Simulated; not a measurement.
BN: geometry relaxation (part 1 of 2)

The run: geometry relaxation of BN (2 atoms in the cell). Method and program: DFT LDA, scalar-relativistic, plane waves, PAW, no spin polarisation.

The structure derives from a Materials Project entry. It belongs to a series of runs on one base structure; here: relaxed at 6 GPa.

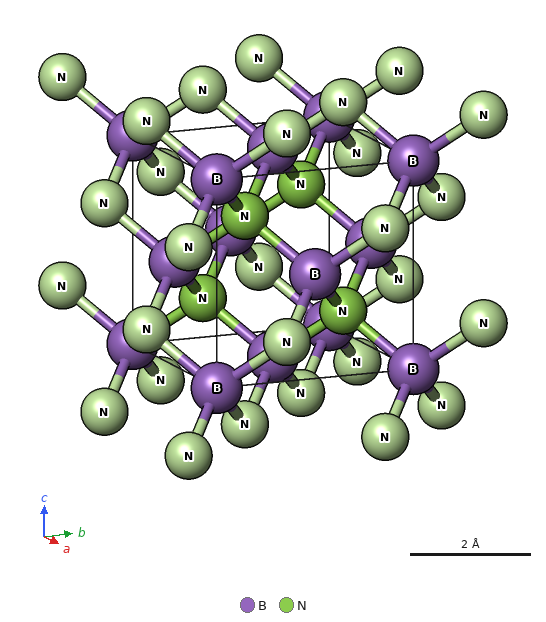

The starting structure (ball-and-stick view of the cell 4 times as large as that of the calculation, set on its symmetry axes, seen slightly off an axis; neighbours outside the cell are drawn fainter). Near neighbours in the crystal (not all of them lie inside the picture): B has 4 N at 1.55 Å; N has 4 B at 1.55 Å.

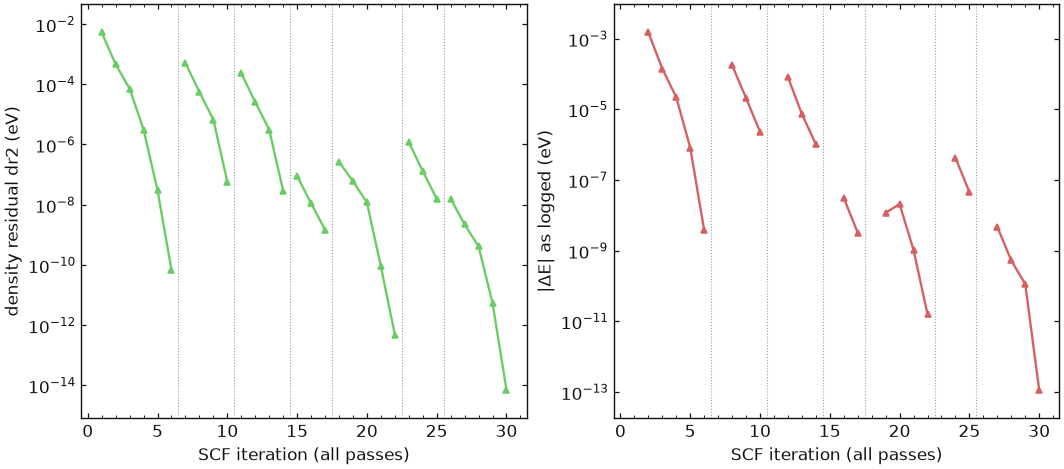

Convergence of the self-consistent field: density residual dr2 and size of the energy change against the SCF iteration. The dotted lines part the SCF passes of the relaxation: geometry steps, rejected trials and re-solves on a re-selected basis. The 7 passes take 3 to 6 iterations each, 30 in all.

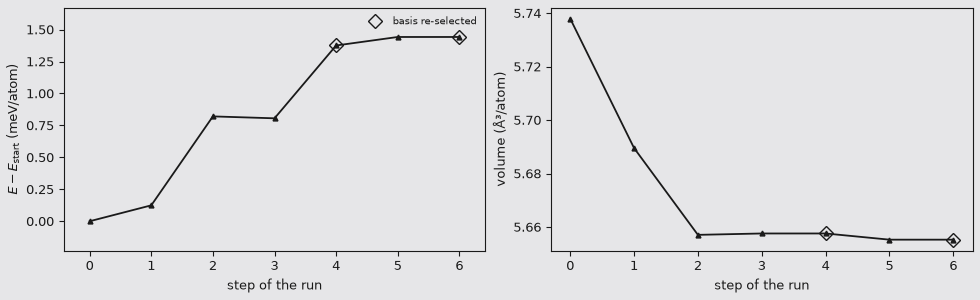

Progress of the relaxation, step by step (the first geometry is step 0 here and step 1 in the log). Over 4 geometry steps the energy rises by 1.4 meV per atom. With the target pressure of 6 GPa, the enthalpy E + pV changes by −1.7 meV per atom. All forces vanish by symmetry, so only the cell relaxes. The pressure goes from −0.01 to 5.99 GPa. The basis was re-selected once at an unchanged geometry, which shifts the energy a little without any move. The atoms keep their places relative to the cell (all moves are under 0.005 Å). The volume changes by −1.4 %, with a = b = c 3.581 → 3.563 Å (−0.5 %). Among the contacts that change: B1–N2 1.550 → 1.543 Å. The space group stays F-43m (No. 216). The energy change given includes the shifts at the re-selections in mid-walk, which come without any move. A last SCF at the same geometry on a re-selected plane-wave basis shifts the energy by next to nothing (0.0 meV per atom). (Atoms are counted from 1 in the order of the input.)

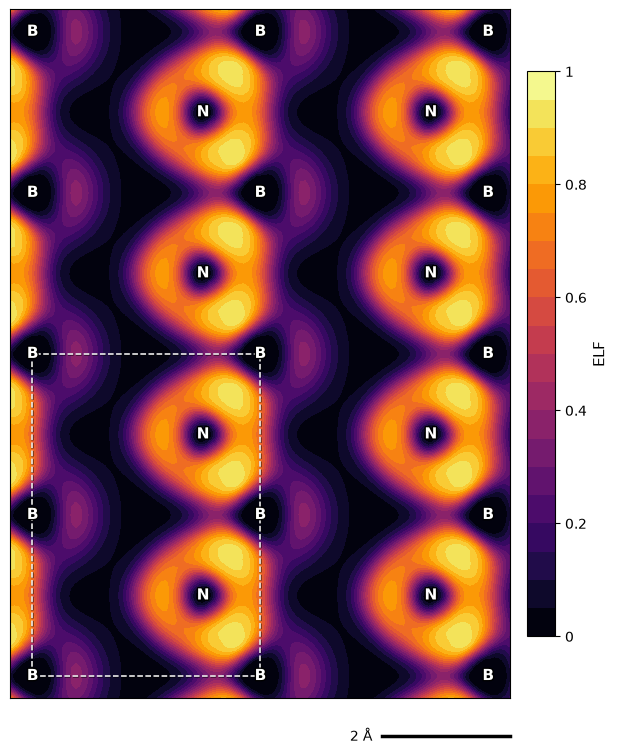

Electron localisation function on the (011) plane of the conventional cell. Atoms in the plane: B and N. B–N (1.54 Å): the ELF peaks at about 0.95 between the atoms, which marks a shared but strongly polarised pair. Core electrons are frozen (PAW), so the fields are smoothed inside the atomic spheres.

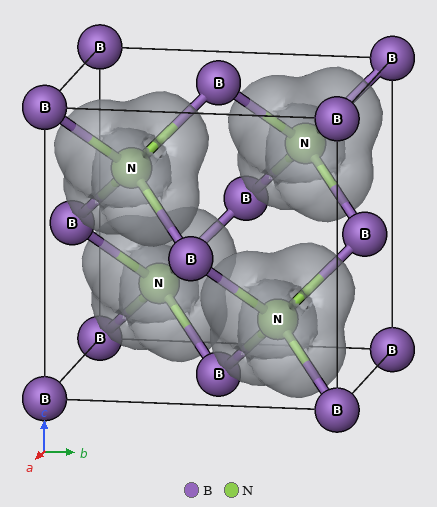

Isosurface of the ELF at 0.7 (grey), seen slightly off an axis. Only the valence region is drawn (cores and ρ < 0.01 e/Å³ removed). Sticks mark near contacts. The outline is the cell set on symmetry axes. Values along the shortest contacts: B–N (1.54 Å): the ELF peaks at about 0.95 between the atoms (a polar covalent bond).

These pictures come from the run below.

The input:
```yaml
crystal:
  lattice:
    - [0.0, 1.7902744181, 1.7902744181]
    - [1.7902744181, 0.0, 1.7902744181]
    - [1.7902744181, 1.7902744181, 0.0]
  atoms:
    - { symbol: B, position: [0.0, 0.0, 0.0] }
    - { symbol: "N", position: [0.75, 0.75, 0.75] }
basis:
  ecutwfc: 420
kpoints:
  mp_grid: { grid: [12, 12, 12] }
hamiltonian:
  xc: lda
scf:
  occupations: { method: fixed }
output:
  forces: true
  stress: true
  eigenvalues: true
  write_density: true
  write_potential: true
  elf: true
  volumetric_format: npy
relax:
  adjacent_minimum: "off"
  f_tol: 0.001
  max_steps: 60
  cell: { stress_tol: 0.02, p_target: 6.0 }
```

Command:
```bash
dft run input.yaml --threads 1 --pin off --max-ram 3072MiB --backend cpu --events-out ev --progress --plain --runs-dir out
```

The program's output:
```
Engine: dft, x86_64-unknown-linux-gnu
Pseudopotentials: kind: paw
Pseudopotential: B, paw, valence charge 3, recommended cutoff 420 eV (normal), B.paw
Pseudopotential: N, paw, valence charge 5, recommended cutoff 420 eV (normal), N.paw
Functional definition: SPW92
  exchange = slater_x
  correlation = pw_c
Crystal: 2 atoms, lattice volume = 11.476 Å³
Basis set: ecut = 420 eV, 229 PW (Γ)
Bands: 8, of which v1, the nominal top of the filled ones, is band 4 counted from 1 (3 counted from 0)
Symmetry: 24 space group operations
Space group: F-43m (ITA 216), of the structure as read, at distance tolerance 2.3e-5 Å
k-points: 72 of 1728 (time reversal used)
Non-local potential: B, projectors of the file, l = 0: 2, l = 1: 2, l = 2: 1
Non-local potential: N, projectors of the file, l = 0: 2, l = 1: 2, l = 2: 1
PAW form: soft (Blöchl's): semilocal exchange-correlation on the pseudo side does not see the compensation charge
PAW frozen core: B, regenerated for the run's functional, and the local potential with it (the file was generated under x = pbe(κ = 0.804, μ = 0.2195149727645171), c = pbe(β = 0.06672455060314922))
PAW frozen core: N, regenerated for the run's functional, and the local potential with it (the file was generated under x = pbe(κ = 0.804, μ = 0.2195149727645171), c = pbe(β = 0.06672455060314922))
PAW one-centre angular grid: B, 110 points (default); XC on 64 Gauss nodes
PAW one-centre angular grid: N, 110 points (default); XC on 64 Gauss nodes
Initial density: superposition of atomic densities (neutral atoms: chi_scale 0, normalization atom), corrected by the library's trained network
Initial wavefunctions: pseudopotential atomic-orbital guess
Functional: x = slater, c = lda
SCF iter   1: F=—  HF=-526.470275 eV  |F-HF|=—  |Δ(HF+E_count)|=         —  Δρ=7.92e-3  dr2=5.28e-3  ethr=1.77e-3  ⟨swp⟩=3.8  Hψ=3289  notcnv=0  defer=110
preconditioner: auto → none  [insulator: Δε(μ)=4.330 eV  Ē_g=20.229 eV  n_scr=0 (ndim 8)  ℏωp=31.0 eV  f_vac=0.000  ε∞_Penn≈3.3]
SCF iter   2: F=—  HF=-526.468771 eV  |F-HF|=—  |Δ(HF+E_count)|=   1.50e-3  Δρ=3.29e-3  dr2=4.54e-4  ethr=6.60e-5  ⟨swp⟩=2.2  Hψ=1335  notcnv=0  defer=135
SCF iter   3: F=—  HF=-526.468630 eV  |F-HF|=—  |Δ(HF+E_count)|=   1.40e-4  Δρ=1.39e-3  dr2=7.18e-5  ethr=5.67e-6  ⟨swp⟩=2.9  Hψ=982  notcnv=0  defer=135
SCF iter   4: F=—  HF=-526.468609 eV  |F-HF|=—  |Δ(HF+E_count)|=   2.18e-5  Δρ=2.93e-4  dr2=3.10e-6  ethr=8.98e-7  ⟨swp⟩=1.0  Hψ=576  notcnv=0
iter 5 did not close the SCF: its close was put off for the readings that it lacked (scf_convergence_deferred on its scf_iter line)
SCF iter   5: F=-526.468608 eV  HF=-526.468608 eV  |F-HF|=7.38e-9  |Δ(HF+E_count)|=   8.14e-7  Δρ=2.69e-5  dr2=3.00e-8  ethr=3.88e-8  ⟨swp⟩=1.1  Hψ=610  notcnv=0  defer=2
SCF iter   6: F=-526.468608 eV  HF=-526.468608 eV  |F-HF|=3.75e-12  |Δ(HF+E_count)|=   3.74e-9  Δρ=1.61e-6  dr2=6.79e-11  ethr=3.75e-10  ⟨swp⟩=7.1  Hψ=3802  notcnv=0
SCF 1 converged in 6 iterations: F = -526.468608 eV  dr2 = 6.79e-11
  greatest PAW one-centre occupation: 0.782 electrons in one spin orbital (limit 2), on the N atom at site 1 (counted from 0), in its partial waves of l = 0
relax step   1: F+E_penalty+E_count = -526.46860774 eV  Δ(F+E_penalty+E_count) = +0.000e0 eV  max|allowed force component| = 3.654e-16 eV/Å  Δτ_max = 0.0000 Å  P = -0.009 GPa  Ω = 11.476 Å³  (6 SCF iters, dr2 threshold 1.00e-7 eV, accepted)
Crystal: 2 atoms, lattice volume = 11.379 Å³
Initial density: handed on by an earlier stage of this run
Initial wavefunctions: those handed on with the density
iter 1 solved again at ethr=6.40e-6 eV; its pass at ethr=3.10e-3 eV (dr2=5.12e-4 eV) is discarded
SCF iter   1: F=—  HF=-526.468559 eV  |F-HF|=—  |Δ(HF+E_count)|=         —  Δρ=2.28e-3  dr2=5.00e-4  ethr=6.40e-6  ⟨swp⟩=1.4  Hψ=3656  notcnv=0  defer=22
preconditioner: auto → none  [insulator: Δε(μ)=4.423 eV  Ē_g=20.384 eV  n_scr=0 (ndim 8)  ℏωp=31.1 eV  f_vac=0.000  ε∞_Penn≈3.3]
SCF iter   2: F=—  HF=-526.468382 eV  |F-HF|=—  |Δ(HF+E_count)|=   1.77e-4  Δρ=8.15e-4  dr2=5.56e-5  ethr=6.25e-6  ⟨swp⟩=2.5  Hψ=967  notcnv=0  defer=134
SCF iter   3: F=—  HF=-526.468361 eV  |F-HF|=—  |Δ(HF+E_count)|=   2.07e-5  Δρ=2.61e-4  dr2=6.67e-6  ethr=6.96e-7  ⟨swp⟩=2.0  Hψ=851  notcnv=0
SCF iter   4: F=-526.468359 eV  HF=-526.468359 eV  |F-HF|=3.39e-9  |Δ(HF+E_count)|=   2.29e-6  Δρ=3.90e-5  dr2=5.78e-8  ethr=2.50e-9  ⟨swp⟩=7.8  Hψ=4274  notcnv=0
SCF 2 converged in 4 iterations: F = -526.468359 eV  dr2 = 5.78e-8
  greatest PAW one-centre occupation: 0.783 electrons in one spin orbital (limit 2), on the N atom at site 1 (counted from 0), in its partial waves of l = 0
relax step   2: F+E_penalty+E_count = -526.46835862 eV  Δ(F+E_penalty+E_count) = +2.491e-4 eV  max|allowed force component| = 1.087e-16 eV/Å  Δτ_max = 0.0000 Å  P = +3.567 GPa  Ω = 11.379 Å³  energy of the carried Pulay correction = +8.195e-4 eV  (4 SCF iters, dr2 threshold 2.00e-7 eV, accepted)
Crystal: 2 atoms, lattice volume = 11.314 Å³
iter 1 solved again at ethr=2.95e-6 eV; its pass at ethr=3.10e-3 eV (dr2=2.36e-4 eV) is discarded
SCF iter   1: F=—  HF=-526.467057 eV  |F-HF|=—  |Δ(HF+E_count)|=         —  Δρ=1.55e-3  dr2=2.31e-4  ethr=2.95e-6  ⟨swp⟩=1.0  Hψ=3625  notcnv=0
preconditioner: auto → none  [insulator: Δε(μ)=4.423 eV  Ē_g=20.467 eV  n_scr=0 (ndim 8)  ℏωp=31.2 eV  f_vac=0.000  ε∞_Penn≈3.3]
SCF iter   2: F=—  HF=-526.466975 eV  |F-HF|=—  |Δ(HF+E_count)|=   8.12e-5  Δρ=5.59e-4  dr2=2.56e-5  ethr=2.88e-6  ⟨swp⟩=2.5  Hψ=942  notcnv=0  defer=134
SCF iter   3: F=—  HF=-526.466968 eV  |F-HF|=—  |Δ(HF+E_count)|=   7.31e-6  Δρ=1.80e-4  dr2=3.11e-6  ethr=3.21e-7  ⟨swp⟩=2.0  Hψ=850  notcnv=0
SCF iter   4: F=-526.466967 eV  HF=-526.466967 eV  |F-HF|=1.58e-9  |Δ(HF+E_count)|=   1.03e-6  Δρ=2.77e-5  dr2=2.88e-8  ethr=2.50e-9  ⟨swp⟩=7.7  Hψ=4125  notcnv=0
SCF 3 converged in 4 iterations: F = -526.466967 eV  dr2 = 2.88e-8
  greatest PAW one-centre occupation: 0.784 electrons in one spin orbital (limit 2), on the N atom at site 1 (counted from 0), in its partial waves of l = 0
relax step   3: F+E_penalty+E_count = -526.46696693 eV  Δ(F+E_penalty+E_count) = +1.392e-3 eV  max|allowed force component| = 1.723e-16 eV/Å  Δτ_max = 0.0000 Å  P = +6.039 GPa  Ω = 11.314 Å³  energy of the carried Pulay correction = +1.373e-3 eV  (4 SCF iters, dr2 threshold 2.00e-7 eV, accepted)
Crystal: 2 atoms, lattice volume = 11.315 Å³
iter 1 solved again at ethr=1.15e-9 eV; its pass at ethr=3.10e-3 eV (dr2=9.19e-8 eV) is discarded
```

Run time: the LDA cell relaxation behind this (2 atoms in its input) took 15 s on one thread of Intel Xeon at 2.5 GHz (Skylake/Cascade Lake), with a peak memory of 0.3 GiB. The host was shared with other jobs. The program was a development build.
